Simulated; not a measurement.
## C₂₄F: geometry relaxation (part 1 of 4)

The run: geometry relaxation of C₂₄F (slab, 25 atoms in the cell). Method and program: DFT PBE, scalar-relativistic, plane waves, PAW, PAW set soft_1, spin-polarised.

The structure derives from an entry of the Crystallography Open Database. The input holds or restrains some coordinates. Forces given for the steps count only the free coordinates. Figures and captions count atoms from 1; the log counts them from 0 in places.

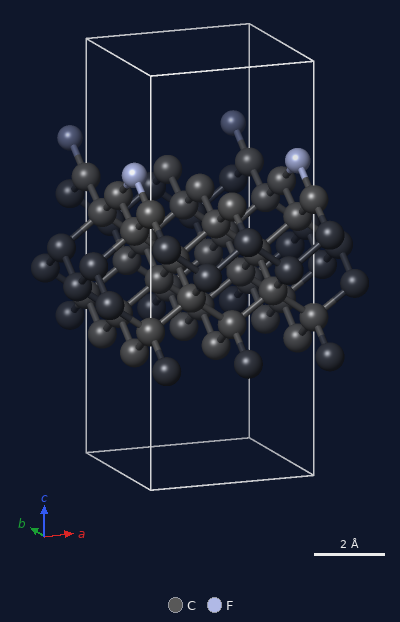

Fig. 1: The starting structure (ball-and-stick view of the cell of the calculation, with the vacuum cut short, seen slightly off an axis; neighbours outside the cell are drawn fainter). An atom can appear more than once, as a periodic image.

**Results in brief**

- outcome: converged under the restraints of the input
- electrons treated: 103
- free energy: −6798.6965 eV
- work function, top face: 7.49 eV
- work function, bottom face: 6.94 eV
- Fermi energy: −1.392 eV
- gap on the k-point mesh: none (metallic)
- net moment of the cell: 0.68 μB
- integrated absolute moment: 5.32 μB
- final volume: 507.06 Å³
- work function (upper face): 7.49 eV
- largest force (length of the vector) at the end, held atoms and coordinates included: 2.707 eV/Å
- hardware: 2 threads of Arm Neoverse N1, 98 GiB of memory available, shared host
- wall time: 14 min (CPU time 27 min)
- peak memory: 1.1 GiB

**The input**
```yaml
crystal:
  lattice:
    - [5.0509324483, 0.0, 0.0]
    - [0.0, 5.0509324483, 0.0]
    - [0.0, 0.0, 19.875493353]
  atoms:
    - { symbol: C, position: [0.0, 0.25, 0.201252866] }
    - { symbol: C, position: [0.0, 0.75, 0.201252866] }
    - { symbol: C, position: [0.5, 0.25, 0.201252866] }
    - { symbol: C, position: [0.5, 0.75, 0.201252866] }
    - { symbol: C, position: [0.0, 0.0, 0.2461768903] }
    - { symbol: C, position: [0.0, 0.5, 0.2461768903] }
    - { symbol: C, position: [0.5, 0.0, 0.2461768903] }
    - { symbol: C, position: [0.5, 0.5, 0.2461768903] }
    - { symbol: C, position: [0.25, 0.0, 0.2911009146] }
    - { symbol: C, position: [0.25, 0.5, 0.2911009146] }
    - { symbol: C, position: [0.75, 0.0, 0.2911009146] }
    - { symbol: C, position: [0.75, 0.5, 0.2911009146] }
    - { symbol: C, position: [0.25, 0.25, 0.3350346563] }
    - { symbol: C, position: [0.25, 0.75, 0.3350346563] }
    - { symbol: C, position: [0.75, 0.25, 0.3350346563] }
    - { symbol: C, position: [0.75, 0.75, 0.3350346563] }
    - { symbol: C, position: [0.0, 0.25, 0.3821901768] }
    - { symbol: C, position: [0.0, 0.75, 0.3821901768] }
    - { symbol: C, position: [0.5, 0.25, 0.3821901768] }
    - { symbol: C, position: [0.5, 0.75, 0.3821901768] }
    - { symbol: C, position: [0.0, 0.0, 0.4213980103] }
    - { symbol: C, position: [0.0, 0.5, 0.4213980103] }
    - { symbol: C, position: [0.5, 0.0, 0.4213980103] }
    - { symbol: C, position: [0.5, 0.5, 0.4213980103] }
    - { symbol: F, position: [0.0, 0.25, 0.4652768583], spin: 1.0 }
basis:
  ecutwfc: 420
kpoints:
  mp_grid: { grid: [5, 5, 1] }
hamiltonian:
  xc: pbe
  pseudopotentials: { kind: paw, paw: { folder: soft_1 } }
scf:
  occupations: { method: gaussian, width: 0.05 }
output:
  forces: true
  eigenvalues: true
  populations: true
magnetization:
  spin_polarized: true
relax:
  adjacent_minimum: "off"
  f_tol: 0.025
  max_steps: 16
  constraints:
    - { sites: [0, 1, 2, 3, 4, 5, 6, 7, 8, 9, 10, 11, 12, 13, 14, 15, 16, 17, 18, 19, 20, 21, 22, 23] }
    - { sites: [24], fix: xy }
efield:
  axis: 3
  dipole_correction: true
  ramp_width: 0.04
```

Run as:
```bash
dft run input.yaml --threads 2 --pin off --max-ram 6144MiB --backend cpu --events-out ev --progress --plain --runs-dir out
```

**The program's output**
```
Engine: dft, aarch64-unknown-linux-gnu
Pseudopotentials: kind: paw
Pseudopotential: C, paw, valence charge 4, recommended cutoff 420 eV (normal), [file]
Pseudopotential: F, paw, valence charge 7, recommended cutoff 420 eV (normal), [file]
Functional definition: PBE
  parameter kappa = 0.804
  parameter beta = 0.06672455060314922
  exchange = pbe_x(kappa = kappa, mu = beta*pi^2/3)
  correlation = pbe_c(beta = beta)
Crystal: 25 atoms, lattice volume = 507.062 Å³
Basis set: ecut = 420 eV, 9935 PW (Γ), exchange–correlation on 72×72×270 points (8 copies of the dense FFT grid, shifted against one another)
Bands: 77, of which v1, the nominal top of the filled ones, is band 52 counted from 1 (51 counted from 0)
Symmetry: 4 space group operations
k-points: 9 of 25
Non-local potential: C, projectors of the file, l = 0: 2, l = 1: 2, l = 2: 1
Non-local potential: F, projectors of the file, l = 0: 2, l = 1: 2, l = 2: 1
PAW form: soft (Blöchl's): semilocal exchange-correlation on the pseudo side does not see the compensation charge
PAW one-centre angular grid: C, 110 points (default); XC on 64 Gauss nodes
PAW one-centre angular grid: F, 110 points (default); XC on 64 Gauss nodes
Initial density: superposition of atomic densities (neutral atoms: chi_scale 0, normalization atom)
Starting moments: Σ|m| = 1 μB on 1 of 25 sites
Initial wavefunctions: pseudopotential atomic-orbital guess
Functional: x = pbe(κ = 0.804, μ = 0.2195149727645171), c = pbe(β = 0.06672455060314922)
```
